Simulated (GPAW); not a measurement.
**Optical spectrum of CaSe, level by level**

Aim: to see which settings the spectrum of CaSe depends on, and what each costs. The cell comes from an older database entry, whose edges can differ from later determinations, mostly by under a per cent.

Main program and level: GPAW 26.7.0; DFT, PBE, plane-wave PAW (GPAW data sets), scalar-relativistic, RPA, optical limit.

The database entry behind the starting cell differs from later determinations by our own check (0.1 to 0.3 % short, probably kX units), so it need not match the best structure at ambient conditions.

## Step 1: Starting point

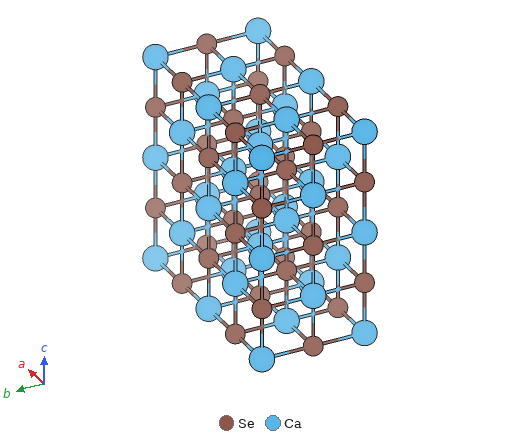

The starting structure, seen from a free direction (selenium brown, calcium blue). 2×1×2 cells are drawn. This picture shows the conventional cell, with its axes. Some periodic images of atoms are drawn too.

## Step 2: Ground state

The self-consistent density comes first; it also tells whether there is a gap, which decides the occupations and the need for a Drude term.

This step: DFT, PBE, plane-wave PAW (GPAW data sets), scalar-relativistic, ground state (GPAW 26.7.0).

gs.py

```python
from ase import Atoms
from ase.dft.bandgap import bandgap
from gpaw import GPAW, PW, FermiDirac

atoms = Atoms(['Se', 'Ca'],
              cell=[[0.000000000000, 2.956000000000, 2.956000000000],
                    [2.956000000000, 0.000000000000, 2.956000000000],
                    [2.956000000000, 2.956000000000, 0.000000000000]],
              scaled_positions=[[0.500000000000, 0.500000000000, 0.500000000000],
                                [0.000000000000, 0.000000000000, 0.000000000000]],
              pbc=[True, True, True])
atoms.calc = GPAW(mode=PW(500), xc='PBE', kpts={'size': (7, 7, 7), 'gamma': True},
                  occupations=FermiDirac(0.05), maxiter=150, txt='gs.txt')
print('energy (eV)', atoms.get_potential_energy())
print('Fermi level (eV)', atoms.calc.get_fermi_level())
print('valence electrons', atoms.calc.get_number_of_electrons())
print('gap (eV)', bandgap(atoms.calc, output=None)[0])
print('direct gap (eV)', bandgap(atoms.calc, direct=True, output=None)[0])
atoms.calc.write('gs.gpw')
```

Launch:

```bash
OMP_NUM_THREADS=1 python gs.py
```

Numbers of over 12 decimals in the logs are rounded to 6 here.

What it wrote:

```text
__  _  _
 | _ |_)|_||  |
 |__||  | ||/\| - 26.7.0

Versions:
  Python: 3.12.14
  ASE:    3.29.0
  Numpy:  2.5.5
  Scipy:  1.18.1
  Libxc:  7.0.0

Input parameters:
  mode=PW(ecut=500.0),
  kpts=MonkhorstPack(size=(7, 7, 7), gamma=True),
  maxiter=150,
  occupations=Occupations(name='fermi-dirac', width=0.05, fixmagmom=False),
  xc=XC(name='PBE')

Diagonalizing LCAO Hamiltonian
Converting LCAO to pw mode

[...]
|          7 |         4.500 |     2.000 |
|          8 |         7.863 |     0.000 |

Gap: 2.548 eV
Transition (v -> c):
  (s=0, k=0, n=7, [0.00, 0.00, 0.00]) -> (s=0, k=15, n=8, [0.43, 0.43, -0.14])
Direct/indirect transitions are different
Direct gap: 3.363 eV
Transition at: (s=0, k=0, n=7, [0.00, 0.00, 0.00])

--- standard output ---
energy (eV) -9.561859
Fermi level (eV) 5.836919
valence electrons 16.0
gap (eV) 2.548442
direct gap (eV) 3.363335
[key lines of the parts left out:]
Converged in 9 steps
Free energy:      -9.561859
dipole moment: (-19.514988, -19.514988, -19.514988)  # |e|*Ang
```

Elapsed: 7.8 s, on 1 thread of Arm Neoverse V1, shared host; peak memory 0.14 GiB.

This step gave:

* energy: -9.562 eV
* Fermi energy: 5.837 eV
* gap on the k-mesh: 2.548 eV
* direct gap on the mesh: 3.363 eV
* electrons: 16

There is a gap, 2.55 eV on this mesh (points off the mesh can give less), so no carriers' term is needed.

## Step 3: Bands for the response

The response needs many more empty bands than the density does.

This step: DFT, PBE, plane-wave PAW (GPAW data sets), scalar-relativistic, bands at fixed density (GPAW 26.7.0).

nscf.py

```python
from ase.dft.bandgap import bandgap
from gpaw import GPAW, FermiDirac

calc = GPAW('gs.gpw').fixed_density(kpts={'size': (10, 10, 10), 'gamma': True}, nbands=41, convergence={'bands': 35},
                                    occupations=FermiDirac(0.001), txt='nscf.txt')
print('gap (eV)', bandgap(calc, output=None)[0])
print('direct gap (eV)', bandgap(calc, direct=True, output=None)[0])
print('top band over the Fermi level (eV)', min(calc.get_eigenvalues(kpt=k)[34] for k in range(len(calc.get_ibz_k_points()))) - calc.get_fermi_level())
calc.write('full.gpw', mode='all')
```

Launch:

```bash
OMP_NUM_THREADS=1 python nscf.py
```

What it wrote:

```text
Diagonalizing LCAO Hamiltonian
Converting LCAO to pw mode
convergence criteria:
- Maximum integral of absolute [eigenst]ate change: 4e-08 eV^2 / valence electron
maximum number of iterations: 150

SCF iterations
|iter     |      energy | eigst |  dens |
|iter:   1||             | +3.68 |       |
|iter:   2||             | +2.15 |       |
|iter:   3||             | +0.97 |       |
[...]
|iter:  12||             | -6.09 |       |
|iter:  13||             | -6.71 |       |
|iter:  14||             | -7.42c|       |
SCF steps: 14
  __  _  _
 | _ |_)|_||  |
 |__||  | ||/\| - 26.7.0

Versions:
  Python: 3.12.14
  ASE:    3.29.0
  Numpy:  2.5.5
  Scipy:  1.18.1
  Libxc:  7.0.0

Input parameters:
  mode=PW(ecut=500.0),
  convergence={'bands': 35},
  gpts=array([24, 24, 24]),
  kpts=MonkhorstPack(size=(10, 10, 10), gamma=True),
  maxiter=150,
  nbands=41,
  occupations=Occupations(name='fermi-dirac', width=0.001, fixmagmom=False),
  parallel={},
  xc=XC(name='PBE')

--- standard output ---
gap (eV) 2.044872
direct gap (eV) 2.981639
top band over the Fermi level (eV) 26.332112
```

Wall time 77 s (1 thread); peak memory 0.19 GiB.

This step gave:

- gap on the k-mesh: 2.045 eV
- direct gap on the mesh: 2.982 eV

## Step 4: Dielectric function, RPA

Local fields let the induced charge screen the field inside the cell, which as a rule lowers ε, most along directions where the density is uneven.

This step: DFT, PBE, plane-wave PAW (GPAW data sets), scalar-relativistic, RPA, optical limit (GPAW 26.7.0).

df.py

```python
from gpaw.response.df import DielectricFunction

df = DielectricFunction('full.gpw', frequencies={'type': 'nonlinear', 'domega0': 0.03, 'omega2': 8},
                        ecut=60,
                        eta=0.1,
                        nbands=35,
                        txt='df.txt')
for direction in ['x']:
    df.get_dielectric_function(xc='RPA', direction=direction, filename=f'df_{direction}.csv')
```

Launch:

```bash
OMP_NUM_THREADS=1 python df.py
```

What it wrote:

```text
Using integrator: PointIntegrator
NonLinearFrequencyDescriptor(from 0.000 to 72.933 eV, 510 points)
Nonperiodic BCs:  [False False False]
Using integrator: PointIntegrator
NonLinearFrequencyDescriptor(from 0.000 to 72.933 eV, 510 points)
Nonperiodic BCs:  [False False False]

Calculating chi0 body with:
    Ground state adapter containing:
    Number of spins: 1
    Number of kpoints: 1000
    Number of irreducible kpoints: 47
    Number of completely occupied states: 8
    Number of partially occupied states: 8

    Linear response parametrization:
    q_c: [0.0, 0.0, 0.0]
[...]
Calculating chi0 optical extensions with:
    Ground state adapter containing:
    Number of spins: 1
    Number of kpoints: 1000
    Number of irreducible kpoints: 47
    Number of completely occupied states: 8
    Number of partially occupied states: 8

    Linear response parametrization:
    Number of frequency points: 510
    Planewave cutoff: 60.0
    Number of bands: 35
    Number of planewaves: 59
    Broadening (eta): 0.1
Integrating chi0 head and wings.

Symmetries of q_c:
    Direct symmetries (Uq -> q): 48
    Indirect symmetries (TUq -> q): 0
In total 48 allowed symmetries.

47 groups of equivalent kpoints. 95.3% reduction.

Integral kind: spectral function wings
```

Run time: 12 s. Hardware: 1 thread; peak memory 0.28 GiB.

Numbers from this step:

* electronic dielectric constant ε∞, mean over x, y and z (by symmetry where fewer were run): 5.156
* main peak of Im epsilon, first axis: 4.583 eV
* centre of weight of the strongest loss peak in the window: 14.66 eV

The Im ε, E ∥ x has structure finer than the step of the table below, so its rows give means over 2 eV, whole bins alone (the curve runs from 0 to 21.9 eV). Peaks (eV: height): 4.6: 6.83, 5.2: 6.73, 5.5: 6.79, 6.3: 6.78, 7.0: 6.13, 11.6: 2.59.

Values under the direct gap are tails of Lorentzian lines. Im ε, E ∥ x against photon energy; means over each step:

| photon energy (eV) | Im ε, E ∥ x |
| --- | --- |
| 2 | 0.189 |
| 4 | 4.53 |
| 6 | 6.03 |
| 8 | 4.07 |
| 10 | 1.55 |
| 12 | 1.54 |
| 14 | 0.657 |
| 16 | 0.515 |
| 18 | 0.514 |
| 20 | 0.324 |

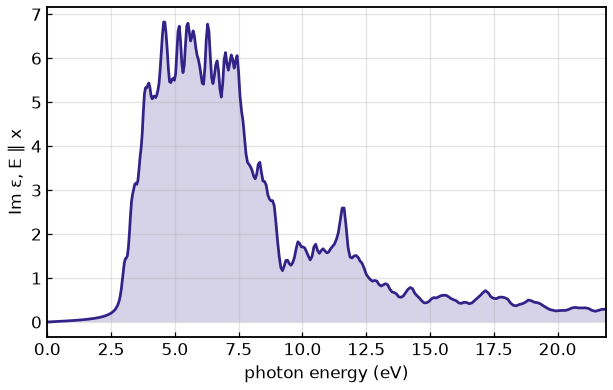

Im ε, E ∥ x against photon energy.

## Step 5: ALDA kernel

ALDA on top of RPA lets exchange and correlation respond too.

This step: DFT, PBE, plane-wave PAW (GPAW data sets), scalar-relativistic, linear-response TDDFT with the ALDA kernel, optical limit (GPAW 26.7.0).

Changes to df.py since step 4:

```diff
@@ -8,2 +8,2 @@
 for direction in ['x']:
-    df.get_dielectric_function(xc='RPA', direction=direction, filename=f'df_{direction}.csv')
+    df.get_dielectric_function(xc='ALDA', direction=direction, filename=f'df_{direction}.csv')
```

Launch:

```bash
OMP_NUM_THREADS=1 python df.py
```

What it wrote:

```text
Using integrator: PointIntegrator
NonLinearFrequencyDescriptor(from 0.000 to 72.933 eV, 510 points)
Nonperiodic BCs:  [False False False]
Using integrator: PointIntegrator
NonLinearFrequencyDescriptor(from 0.000 to 72.933 eV, 510 points)
Nonperiodic BCs:  [False False False]

Calculating chi0 body with:
    Ground state adapter containing:
    Number of spins: 1
    Number of kpoints: 1000
    Number of irreducible kpoints: 47
    Number of completely occupied states: 8
    Number of partially occupied states: 8

    Linear response parametrization:
    q_c: [0.0, 0.0, 0.0]
[...]
Calculating chi0 optical extensions with:
    Ground state adapter containing:
    Number of spins: 1
    Number of kpoints: 1000
    Number of irreducible kpoints: 47
    Number of completely occupied states: 8
    Number of partially occupied states: 8

    Linear response parametrization:
    Number of frequency points: 510
    Planewave cutoff: 60.0
    Number of bands: 35
    Number of planewaves: 59
    Broadening (eta): 0.1
Integrating chi0 head and wings.

Symmetries of q_c:
    Direct symmetries (Uq -> q): 48
    Indirect symmetries (TUq -> q): 0
In total 48 allowed symmetries.

47 groups of equivalent kpoints. 95.3% reduction.

Integral kind: spectral function wings
```

The job ended after 13 s (1 thread; peak memory 0.56 GiB).

Numbers from this step:

```
electronic dielectric constant ε∞, mean over x, y and z (by symmetry where fewer were run) : 5.574
main peak of Im epsilon, first axis                                                        : 5.484 eV
centre of weight of the strongest loss peak in the window                                  : 15.34 eV
```

The Im ε has structure finer than the step of the table below, so its rows give means over 2 eV, whole bins alone (the curve runs from 0 to 21.9 eV). Peaks (eV: height): base run 4.6: 6.83, 5.2: 6.73, 5.5: 6.79, 6.3: 6.78, 7.0: 6.13, 11.6: 2.59; ALDA kernel 4.6: 7.89, 5.1: 7.79, 5.5: 7.95, 6.3: 7.88, 6.9: 6.91, 11.6: 2.63.

The runs together. Table of Im ε by photon energy; means over each step:

| photon energy (eV) | base run | ALDA kernel |
| --- | --- | --- |
| 2 | 0.189 | 0.216 |
| 4 | 4.53 | 5.21 |
| 6 | 6.03 | 6.98 |
| 8 | 4.07 | 3.98 |
| 10 | 1.55 | 1.52 |
| 12 | 1.54 | 1.52 |
| 14 | 0.657 | 0.661 |
| 16 | 0.515 | 0.534 |
| 18 | 0.514 | 0.492 |
| 20 | 0.324 | 0.303 |

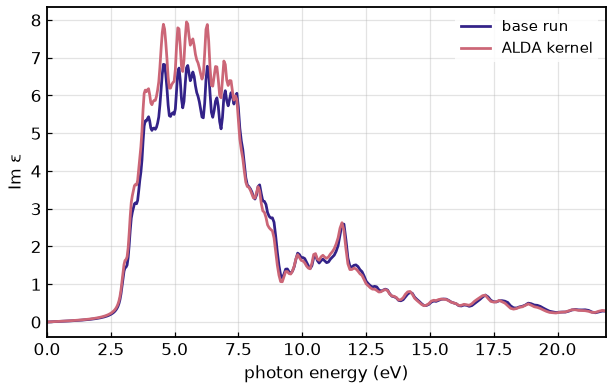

Im ε against photon energy.

ε∞ goes from 5.16 to 5.57, the main peak, at 4.58 eV before, now lies at 5.48 eV (another peak of like height takes the lead) and the centre of weight of the strongest loss peak goes from 14.7 to 15.3 eV, at about the same cost with the bands' step included (this step alone took 13 s, against 12 s).

## Step 6: Results

| Property | Result |
| --- | --- |
| electronic dielectric constant ε∞, mean over x, y and z (by symmetry where fewer were run) (RPA) | 5.16 |
| main peak of Im epsilon, first axis | 4.58 eV |
| centre of weight of the strongest loss peak in the window, first axis | 14.7 eV |

In words: ε∞ moves in “ALDA kernel” (+8 %). On the mesh the gap is 2.04 eV and the least direct gap 2.98 eV, so on this mesh the band edges lie at different points. In the base spectrum excitons and phonon-assisted transitions are missing; PBE gaps are as a rule too small, which pulls the onset down and ε∞ up. The sum runs over mesh points, so small or evenly spaced maxima can still be ripples of the mesh.

[Machine, clock and banner lines and Python warnings are left out of the logs.]

[Logs are printed without paths, hosts, clocks, repeated set-up lines and the standing remarks that a program may print on its own settings, such as how far it seeks lower states.]

[Hosts, paths, dates, database ids (printed as entryN), source tags and the programs' standing remarks are cut or masked in the printed files.]
